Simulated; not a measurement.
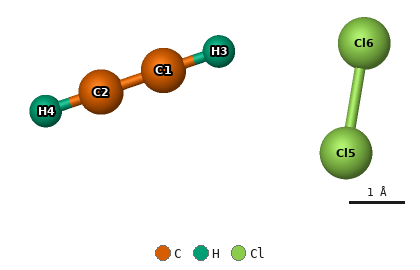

Fig. 1: The input geometry (ball-and-stick view, seen at a tilt; atoms are numbered from 1 in the order of the input). Bond lengths as drawn: Cl–Cl 2.06 Å, C–C 1.22 Å and C–H 1.08 Å.

**C₂H₂Cl₂: geometry relaxation**

System: C₂H₂Cl₂.
Method: RKS PBE0-D4/def2-TZVP.

Figures and captions count atoms from 1; the log counts them from 0 in places.

Input
```yaml
crystal:
  periodic: [false, false, false]
  atoms:
    - {symbol: C, position_ang: [0.163702, 0.007750, -0.851806]}
    - {symbol: C, position_ang: [-0.356242, 0.352097, -1.900423]}
    - {symbol: H, position_ang: [0.624375, -0.294067, 0.080285]}
    - {symbol: H, position_ang: [-0.817141, 0.655273, -2.830669]}
    - {symbol: Cl, position_ang: [-0.760487, 0.022357, 2.795331]}
    - {symbol: Cl, position_ang: [1.145893, -0.743512, 2.707383]}
basis:
  gaussian: {orbitals: def2-TZVP}
hamiltonian: {xc: pbe0, dispersion: d4}
relax: {f_tol: 0.005, max_steps: 200}
```

Run as:
```bash
dft run in.yaml --threads 4 --pin off --events-out ev --progress --plain --max-ram 9574MiB
```

Output
```
Functional definition: PBE0
  name "PBE0"
  cite "Adamo & Barone, J. Chem. Phys. 110, 6158 (1999) doi:10.1063/1.478522"
  cite "Perdew, Burke & Ernzerhof, Phys. Rev. Lett. 77, 3865 (1996) doi:10.1103/PhysRevLett.77.3865"
  parent pbe
  parameter a = 0.25
  parameter kappa = 0.804
  parameter beta = 0.06672455060314922
  exchange = (1 - a)*pbe_x(kappa = kappa, mu = beta*pi^2/3) + a*exact_x
  correlation = pbe_c(beta = beta)
984 factors; their error is unknown
mean field evaluation 1: about -27135.0882 eV, gradient 4.0e1 eV
mean field evaluation 2: about -27127.4136 eV, gradient 5.9e1 eV
mean field evaluation 4: about -27138.9566 eV, gradient 4.6e0 eV
mean field evaluation 8: about -27139.0031 eV, gradient 2.3e-1 eV
mean field evaluation 16: about -27139.0800 eV, gradient 3.4e-4 eV
mean field -27139.07999835 eV, -997.3427944102 hartree, gradient 1.4e-5 eV, S^2 0.000000; 0 other end points of the search recorded, 0 dependent functions left out
the calculation of the forces begins
reference -27139.08002716 eV, -997.3427954691 hartree; 24, 24 occupied and 124, 124 virtual orbitals, 984 factors
relax step   1: F+E_penalty+E_count = -27139.16181169 eV  Δ(F+E_penalty+E_count) = +0.000e0 eV  max|allowed force component| = 1.479e0 eV/Å  Δτ_max = 0.0000 Å  (30 SCF iters, accepted)
these checks for a lower state are left out or cut short: starts, cluster_reference, orbital_swaps, neighbouring_geometries, increment
984 factors; their error is unknown
mean field -27139.17822684 eV, -997.3464042408 hartree, gradient 2.2e-5 eV, S^2 0.000000; 0 other end points of the search recorded, 0 dependent functions left out
[... from here on the field's lines of each further geometry are left out, up to the last ...]
relax step   2: F+E_penalty+E_count = -27139.25328293 eV  Δ(F+E_penalty+E_count) = -9.147e-2 eV  max|allowed force component| = 1.778e-1 eV/Å  Δτ_max = 0.1949 Å  (32 SCF iters, accepted)
relax step   3: F+E_penalty+E_count = -27139.25595350 eV  Δ(F+E_penalty+E_count) = -2.671e-3 eV  max|allowed force component| = 6.115e-2 eV/Å  Δτ_max = 0.0978 Å  (32 SCF iters, accepted)
relax step   4: F+E_penalty+E_count = -27139.25606643 eV  Δ(F+E_penalty+E_count) = -1.129e-4 eV  max|allowed force component| = 9.499e-3 eV/Å  Δτ_max = 0.0036 Å  (33 SCF iters, accepted)
relax step   5: F+E_penalty+E_count = -27139.25616421 eV  Δ(F+E_penalty+E_count) = -9.779e-5 eV  max|allowed force component| = 1.236e-2 eV/Å  Δτ_max = 0.0134 Å  (32 SCF iters, accepted)
relax step   6: F+E_penalty+E_count = -27139.25639224 eV  Δ(F+E_penalty+E_count) = -2.280e-4 eV  max|allowed force component| = 5.872e-2 eV/Å  Δτ_max = 0.0637 Å  (31 SCF iters, accepted)
relax step   7: F+E_penalty+E_count = -27139.25654978 eV  Δ(F+E_penalty+E_count) = -1.575e-4 eV  max|allowed force component| = 4.350e-2 eV/Å  Δτ_max = 0.0200 Å  (30 SCF iters, accepted)
relax step   8: F+E_penalty+E_count = -27139.25341606 eV  Δ(F+E_penalty+E_count) = +3.134e-3 eV  max|allowed force component| = 4.261e-1 eV/Å  Δτ_max = 0.1992 Å  (35 SCF iters, rejected (line search))
relax step   9: F+E_penalty+E_count = -27139.25671734 eV  Δ(F+E_penalty+E_count) = -1.676e-4 eV  max|allowed force component| = 1.035e-2 eV/Å  Δτ_max = 0.0215 Å  (30 SCF iters, accepted)
relax step  10: F+E_penalty+E_count = -27139.25708115 eV  Δ(F+E_penalty+E_count) = -3.638e-4 eV  max|allowed force component| = 3.446e-2 eV/Å  Δτ_max = 0.0782 Å  (31 SCF iters, accepted)
relax step  11: F+E_penalty+E_count = -27139.25511152 eV  Δ(F+E_penalty+E_count) = +1.970e-3 eV  max|allowed force component| = 2.817e-1 eV/Å  Δτ_max = 0.1407 Å  (30 SCF iters, rejected (line search))
relax step  12: F+E_penalty+E_count = -27139.25616060 eV  Δ(F+E_penalty+E_count) = +9.206e-4 eV  max|allowed force component| = 1.853e-1 eV/Å  Δτ_max = 0.0159 Å  (32 SCF iters, rejected (line search))
relax step  13: F+E_penalty+E_count = -27139.25716780 eV  Δ(F+E_penalty+E_count) = -8.665e-5 eV  max|allowed force component| = 6.546e-3 eV/Å  Δτ_max = 0.0079 Å  (32 SCF iters, accepted)
relax step  14: F+E_penalty+E_count = -27139.25735115 eV  Δ(F+E_penalty+E_count) = -1.833e-4 eV  max|allowed force component| = 8.099e-3 eV/Å  Δτ_max = 0.0408 Å  (30 SCF iters, accepted)
relax step  15: F+E_penalty+E_count = -27139.25705933 eV  Δ(F+E_penalty+E_count) = +2.918e-4 eV  max|allowed force component| = 1.863e-1 eV/Å  Δτ_max = 0.1115 Å  (29 SCF iters, rejected (line search))
relax step  16: F+E_penalty+E_count = -27139.25751587 eV  Δ(F+E_penalty+E_count) = -1.647e-4 eV  max|allowed force component| = 2.686e-2 eV/Å  Δτ_max = 0.0543 Å  (31 SCF iters, accepted)
relax step  17: F+E_penalty+E_count = -27139.25755767 eV  Δ(F+E_penalty+E_count) = -4.180e-5 eV  max|allowed force component| = 6.004e-2 eV/Å  Δτ_max = 0.0396 Å  (31 SCF iters, accepted)
relax step  18: F+E_penalty+E_count = -27139.25761173 eV  Δ(F+E_penalty+E_count) = -5.407e-5 eV  max|allowed force component| = 2.864e-2 eV/Å  Δτ_max = 0.0060 Å  (33 SCF iters, accepted)
relax step  19: F+E_penalty+E_count = -27139.25764889 eV  Δ(F+E_penalty+E_count) = -3.715e-5 eV  max|allowed force component| = 4.481e-3 eV/Å  Δτ_max = 0.0193 Å  (31 SCF iters, accepted)
relax step  20: F+E_penalty+E_count = -27139.25765974 eV  Δ(F+E_penalty+E_count) = -1.086e-5 eV  max|allowed force component| = 3.486e-3 eV/Å  Δτ_max = 0.0178 Å  (31 SCF iters, accepted)
the calculation of the forces begins
reference -27139.18192919 eV, -997.3465402997 hartree; 24, 24 occupied and 124, 124 virtual orbitals, 984 factors
relax step  21: F+E_penalty+E_count = -27139.25766190 eV  Δ(F+E_penalty+E_count) = -2.154e-6 eV  max|allowed force component| = 2.680e-3 eV/Å  Δτ_max = 0.0094 Å  (33 SCF iters, accepted)
```

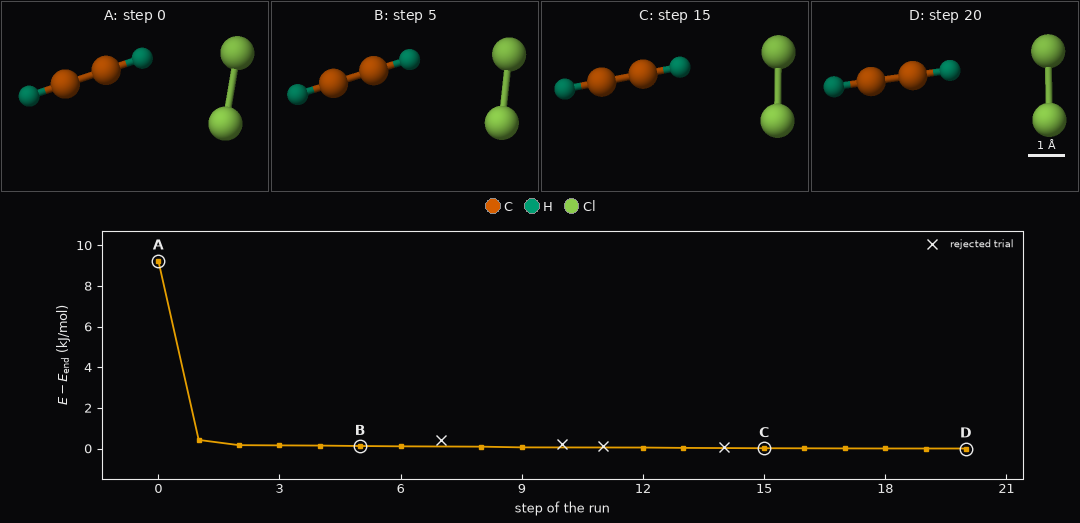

Fig. 2: Frames of the relaxation (ball-and-stick view, seen at a tilt) above the curves, on which the letters mark them (the first geometry is step 0 here and step 1 in the log).

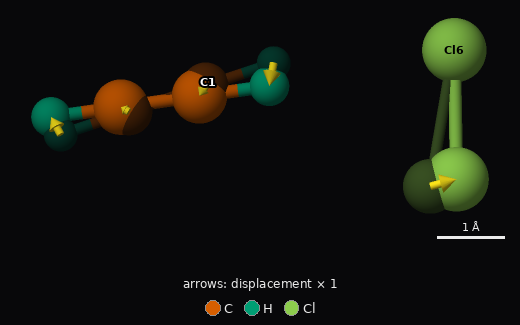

Fig. 3: Start (faint) and end (solid) with the displacements as yellow arrows, at true length (ball-and-stick view, seen at a tilt). The two geometries are laid on each other by the best rigid fit. After 20 geometry steps the energy has fallen by 9.25 kJ/mol. Largest force component: 1.5 eV/Å at the start, 0.0027 eV/Å at the end. The line search rejected the trial steps at points 7, 10, 11, 14 (counted from 0) and went back. Cl5 moves most after the best rigid fit: 0.41 Å. By element the largest moves are Cl 0.41 Å, H 0.36 Å, C 0.18 Å. Among the contacts that change: Cl5–Cl6 2.056 → 1.982 Å, C1–C2 1.220 → 1.197 Å, C1–H3 1.083 → 1.065 Å, C2–H4 1.082 → 1.065 Å. (Atoms are counted from 1 in the order of the input.)

```
984 factors; their error is unknown
mean field -27139.18190007 eV, -997.3465392294 hartree, gradient 9.6e-6 eV, S^2 0.000000; 1 other end points of the search recorded, 0 dependent functions left out
the calculation of the forces begins
reference -27139.18192919 eV, -997.3465402997 hartree; 24, 24 occupied and 124, 124 virtual orbitals, 984 factors
Total energy: -27139.25769102 eV, -997.3493244955 hartree
Atom 0 at     0.015297     0.086665    -0.907210 Å, force     0.001930     0.001994    -0.000829 eV/Å
Atom 1 at    -0.305739     0.341308    -2.032117 Å, force    -0.002680    -0.001750     0.001139 eV/Å
Atom 2 at     0.299014    -0.138134     0.094793 Å, force    -0.000510    -0.000652    -0.000313 eV/Å
Atom 3 at    -0.590451     0.566437    -3.033006 Å, force     0.001375     0.000377     0.000169 eV/Å
Atom 4 at    -0.607265    -0.072975     3.160975 Å, force     0.000240    -0.000100    -0.000011 eV/Å
Atom 5 at     1.189244    -0.783402     2.716666 Å, force    -0.000356     0.000130    -0.000155 eV/Å
Dipole moment:    -0.003954    -0.003341     0.048607 e Å
```

Trajectory as extended XYZ (Å, eV, eV/Å), 21 frames, from step=1 to step=21
```
6
Properties=species:S:1:pos:R:3:forces:R:3 step=1 energy=-27139.16181
C     0.1637    0.0077   -0.8518   -0.7126   0.4839  -1.4795
C    -0.3562    0.3521   -1.9004    0.7173  -0.4817   1.4564
H     0.6244   -0.2941    0.0803   -0.2739   0.1787  -0.5645
H    -0.8171    0.6553   -2.8307    0.2707  -0.1770   0.5445
Cl   -0.7605    0.0224    2.7953    1.2473  -0.5029  -0.0368
Cl    1.1459   -0.7435    2.7074   -1.2488   0.4990   0.0799
6
Properties=species:S:1:pos:R:3:forces:R:3 step=2 energy=-27139.25328
C     0.1740    0.0146   -0.9647    0.1006  -0.0562   0.1778
C    -0.3613    0.3619   -1.9774   -0.0874   0.0502  -0.1562
H     0.6509   -0.2920   -0.0576   -0.0854   0.0492  -0.1330
H    -0.8390    0.6699   -2.8824    0.0719  -0.0450   0.1333
Cl   -0.7318   -0.0075    2.9838    0.0362  -0.0140  -0.0067
Cl    1.1073   -0.7471    2.8984   -0.0360   0.0158  -0.0152
6
Properties=species:S:1:pos:R:3:forces:R:3 step=3 energy=-27139.25595
C     0.1613    0.0155   -0.9110    0.0407  -0.0183   0.0595
C    -0.3547    0.3547   -1.9361   -0.0363   0.0178  -0.0612
H     0.6188   -0.2831    0.0045   -0.0162   0.0074  -0.0209
H    -0.8138    0.6548   -2.8494    0.0133  -0.0072   0.0223
Cl   -0.7232   -0.0020    2.8912   -0.0464   0.0183   0.0073
Cl    1.1118   -0.7401    2.8010    0.0449  -0.0180  -0.0070
6
Properties=species:S:1:pos:R:3:forces:R:3 step=4 energy=-27139.25607
C     0.1610    0.0159   -0.9101    0.0050   0.0043  -0.0095
C    -0.3544    0.3545   -1.9363   -0.0015  -0.0046   0.0074
H     0.6171   -0.2818    0.0055   -0.0040  -0.0002   0.0022
H    -0.8124    0.6538   -2.8496    0.0018   0.0003  -0.0009
Cl   -0.7241   -0.0017    2.8929    0.0006  -0.0006   0.0049
Cl    1.1128   -0.7407    2.7976   -0.0018   0.0008  -0.0041
6
Properties=species:S:1:pos:R:3:forces:R:3 step=5 energy=-27139.25616
C     0.1600    0.0175   -0.9108    0.0023   0.0053  -0.0124
C    -0.3531    0.3539   -1.9389    0.0001  -0.0052   0.0100
H     0.6134   -0.2783    0.0066   -0.0016  -0.0016   0.0070
H    -0.8087    0.6513   -2.8538   -0.0003   0.0016  -0.0053
Cl   -0.7238   -0.0027    2.9063    0.0079  -0.0035   0.0032
Cl    1.1123   -0.7417    2.7907   -0.0085   0.0034  -0.0026
6
Properties=species:S:1:pos:R:3:forces:R:3 step=6 energy=-27139.25639
C     0.1474    0.0287   -0.9121   -0.0132   0.0117  -0.0336
C    -0.3457    0.3508   -1.9548    0.0131  -0.0113   0.0344
H     0.5807   -0.2547    0.0191   -0.0039   0.0009   0.0000
H    -0.7830    0.6359   -2.8827    0.0020  -0.0002  -0.0020
Cl   -0.7148   -0.0105    2.9688    0.0587  -0.0237  -0.0063
Cl    1.1156   -0.7503    2.7618   -0.0569   0.0227   0.0075
6
Properties=species:S:1:pos:R:3:forces:R:3 step=7 energy=-27139.25655
C     0.1395    0.0333   -0.9129   -0.0099   0.0090  -0.0252
C    -0.3436    0.3502   -1.9618    0.0094  -0.0085   0.0264
H     0.5635   -0.2456    0.0239   -0.0032   0.0005   0.0007
H    -0.7718    0.6309   -2.8952    0.0020  -0.0002  -0.0023
Cl   -0.7077   -0.0145    2.9837    0.0435  -0.0176  -0.0049
Cl    1.1202   -0.7545    2.7625   -0.0418   0.0168   0.0053
6
Properties=species:S:1:pos:R:3:forces:R:3 step=8 energy=-27139.25342 accepted=F
C     0.0619    0.0760   -0.9083   -0.1574   0.1048  -0.4137
C    -0.3217    0.3438   -2.0175    0.1506  -0.1029   0.4261
H     0.3937   -0.1598    0.0832   -0.0715   0.0519  -0.2314
H    -0.6601    0.5815   -3.0052    0.0782  -0.0544   0.2197
Cl   -0.6409   -0.0515    3.1057    0.0825  -0.0338  -0.0152
Cl    1.1671   -0.7901    2.7421   -0.0825   0.0343   0.0145
6
Properties=species:S:1:pos:R:3:forces:R:3 step=9 energy=-27139.25672
C     0.1307    0.0378   -0.9125    0.0044  -0.0022   0.0096
C    -0.3415    0.3497   -1.9674   -0.0053   0.0026  -0.0103
H     0.5447   -0.2370    0.0300   -0.0028   0.0011   0.0000
H    -0.7596    0.6260   -2.9068    0.0023  -0.0008   0.0005
Cl   -0.6994   -0.0190    2.9948    0.0003  -0.0002   0.0008
Cl    1.1252   -0.7577    2.7621    0.0011  -0.0005  -0.0005
6
Properties=species:S:1:pos:R:3:forces:R:3 step=10 energy=-27139.25708
C     0.1002    0.0549   -0.9133   -0.0202   0.0093  -0.0337
C    -0.3328    0.3473   -1.9911    0.0184  -0.0094   0.0345
H     0.4771   -0.2033    0.0500   -0.0085   0.0070  -0.0220
H    -0.7142    0.6066   -2.9514    0.0095  -0.0067   0.0224
Cl   -0.6729   -0.0347    3.0512   -0.0134   0.0053   0.0030
Cl    1.1428   -0.7709    2.7548    0.0142  -0.0055  -0.0041
6
Properties=species:S:1:pos:R:3:forces:R:3 step=11 energy=-27139.25511 accepted=F
C     0.0453    0.0839   -0.9084   -0.1118   0.0662  -0.2774
C    -0.3160    0.3418   -2.0254    0.1041  -0.0649   0.2817
H     0.3556   -0.1448    0.0905   -0.0510   0.0425  -0.1926
H    -0.6316    0.5712   -3.0216    0.0586  -0.0441   0.1887
Cl   -0.6271   -0.0605    3.1371    0.0791  -0.0322  -0.0175
Cl    1.1739   -0.7917    2.7278   -0.0789   0.0325   0.0172
6
Properties=species:S:1:pos:R:3:forces:R:3 step=12 energy=-27139.25616 accepted=F
C     0.0908    0.0556   -0.9105    0.0967  -0.0411   0.1794
C    -0.3279    0.3460   -1.9910   -0.0451   0.0168  -0.0684
H     0.4668   -0.1972    0.0517    0.0133  -0.0231   0.0733
H    -0.7030    0.6018   -2.9484   -0.0666   0.0479  -0.1853
Cl   -0.6701   -0.0365    3.0593   -0.0010   0.0003   0.0007
Cl    1.1434   -0.7698    2.7390    0.0027  -0.0009   0.0004
6
Properties=species:S:1:pos:R:3:forces:R:3 step=13 energy=-27139.25717
C     0.0963    0.0558   -0.9118    0.0009  -0.0001   0.0044
C    -0.3311    0.3468   -1.9916   -0.0021   0.0014  -0.0065
H     0.4701   -0.2006    0.0524   -0.0017   0.0000   0.0013
H    -0.7088    0.6047   -2.9531    0.0020  -0.0010   0.0012
Cl   -0.6709   -0.0358    3.0545    0.0008  -0.0004   0.0008
Cl    1.1446   -0.7709    2.7497    0.0003   0.0001  -0.0011
6
Properties=species:S:1:pos:R:3:forces:R:3 step=14 energy=-27139.25735
C     0.0791    0.0631   -0.9107   -0.0003   0.0019  -0.0012
C    -0.3257    0.3455   -2.0015    0.0028  -0.0027   0.0081
H     0.4337   -0.1855    0.0629   -0.0035   0.0007  -0.0033
H    -0.6834    0.5955   -2.9725    0.0000   0.0004  -0.0037
Cl   -0.6575   -0.0439    3.0807    0.0059  -0.0025  -0.0003
Cl    1.1539   -0.7748    2.7410   -0.0050   0.0022   0.0003
6
Properties=species:S:1:pos:R:3:forces:R:3 step=15 energy=-27139.25706 accepted=F
C     0.0313    0.0826   -0.9084   -0.0529   0.0470  -0.1834
C    -0.3106    0.3422   -2.0287    0.0532  -0.0451   0.1863
H     0.3330   -0.1456    0.0898   -0.0242   0.0146  -0.0742
H    -0.6138    0.5716   -3.0253    0.0236  -0.0166   0.0717
Cl   -0.6198   -0.0665    3.1516    0.0508  -0.0203  -0.0121
Cl    1.1799   -0.7844    2.7211   -0.0505   0.0203   0.0118
6
Properties=species:S:1:pos:R:3:forces:R:3 step=16 energy=-27139.25752
C     0.0557    0.0721   -0.9091   -0.0067   0.0089  -0.0269
C    -0.3182    0.3439   -2.0139    0.0067  -0.0077   0.0265
H     0.3843   -0.1672    0.0762   -0.0076   0.0031  -0.0157
H    -0.6492    0.5844   -2.9973    0.0070  -0.0040   0.0158
Cl   -0.6392   -0.0548    3.1136    0.0116  -0.0047  -0.0018
Cl    1.1667   -0.7785    2.7306   -0.0110   0.0045   0.0021
6
Properties=species:S:1:pos:R:3:forces:R:3 step=17 energy=-27139.25756
C     0.0380    0.0784   -0.9086   -0.0139   0.0175  -0.0600
C    -0.3127    0.3430   -2.0231    0.0138  -0.0160   0.0596
H     0.3478   -0.1542    0.0846   -0.0099   0.0040  -0.0228
H    -0.6242    0.5767   -3.0147    0.0097  -0.0055   0.0235
Cl   -0.6255   -0.0628    3.1364    0.0177  -0.0071  -0.0037
Cl    1.1768   -0.7812    2.7256   -0.0174   0.0071   0.0035
6
Properties=species:S:1:pos:R:3:forces:R:3 step=18 energy=-27139.25761
C     0.0355    0.0791   -0.9077   -0.0040   0.0095  -0.0274
C    -0.3119    0.3427   -2.0231    0.0042  -0.0085   0.0286
H     0.3422   -0.1529    0.0862   -0.0063   0.0018  -0.0130
H    -0.6204    0.5757   -3.0154    0.0059  -0.0026   0.0116
Cl   -0.6235   -0.0636    3.1360    0.0092  -0.0037  -0.0016
Cl    1.1783   -0.7811    2.7241   -0.0090   0.0036   0.0018
6
Properties=species:S:1:pos:R:3:forces:R:3 step=19 energy=-27139.25765
C     0.0269    0.0821   -0.9078    0.0026   0.0035  -0.0038
C    -0.3094    0.3423   -2.0270   -0.0030  -0.0028   0.0045
H     0.3240   -0.1472    0.0894   -0.0019  -0.0007  -0.0015
H    -0.6081    0.5722   -3.0227    0.0024   0.0000   0.0010
Cl   -0.6167   -0.0675    3.1456    0.0004  -0.0002   0.0003
Cl    1.1833   -0.7821    2.7225   -0.0004   0.0002  -0.0004
6
Properties=species:S:1:pos:R:3:forces:R:3 step=20 energy=-27139.25766
C     0.0194    0.0848   -0.9064    0.0025   0.0026  -0.0014
C    -0.3069    0.3416   -2.0294   -0.0035  -0.0019   0.0011
H     0.3077   -0.1416    0.0939   -0.0008  -0.0008  -0.0005
H    -0.5965    0.5685   -3.0284    0.0019   0.0003   0.0003
Cl   -0.6107   -0.0708    3.1535   -0.0002   0.0000   0.0004
Cl    1.1871   -0.7825    2.7169    0.0002  -0.0001   0.0001
6
Properties=species:S:1:pos:R:3:forces:R:3 step=21 energy=-27139.25766
C     0.0153    0.0867   -0.9072    0.0019   0.0020  -0.0008
C    -0.3057    0.3413   -2.0321   -0.0027  -0.0018   0.0011
H     0.2990   -0.1381    0.0948   -0.0005  -0.0007  -0.0003
H    -0.5905    0.5664   -3.0330    0.0014   0.0004   0.0002
Cl   -0.6073   -0.0730    3.1610    0.0002  -0.0001   0.0000
Cl    1.1892   -0.7834    2.7167   -0.0004   0.0001  -0.0002
```

Summary

| quantity | value |
| --- | --- |
| outcome | converged |
| total energy | −27139.2577 eV |
| mean-field energy | −27139.1819 eV |
| dispersion energy | −0.0758 eV |
| SCF solution under orbital rotations | stable |
| largest force (length of the vector) at the end | 0.003 eV/Å |
| dipole moment | 0.23 D |
| hardware | 4 threads of Intel Xeon @ 2.90GHz, 15 GiB of memory available, shared host |
| wall time | 42 s (CPU time 2.4 min) |
| peak memory | 0.32 GiB |
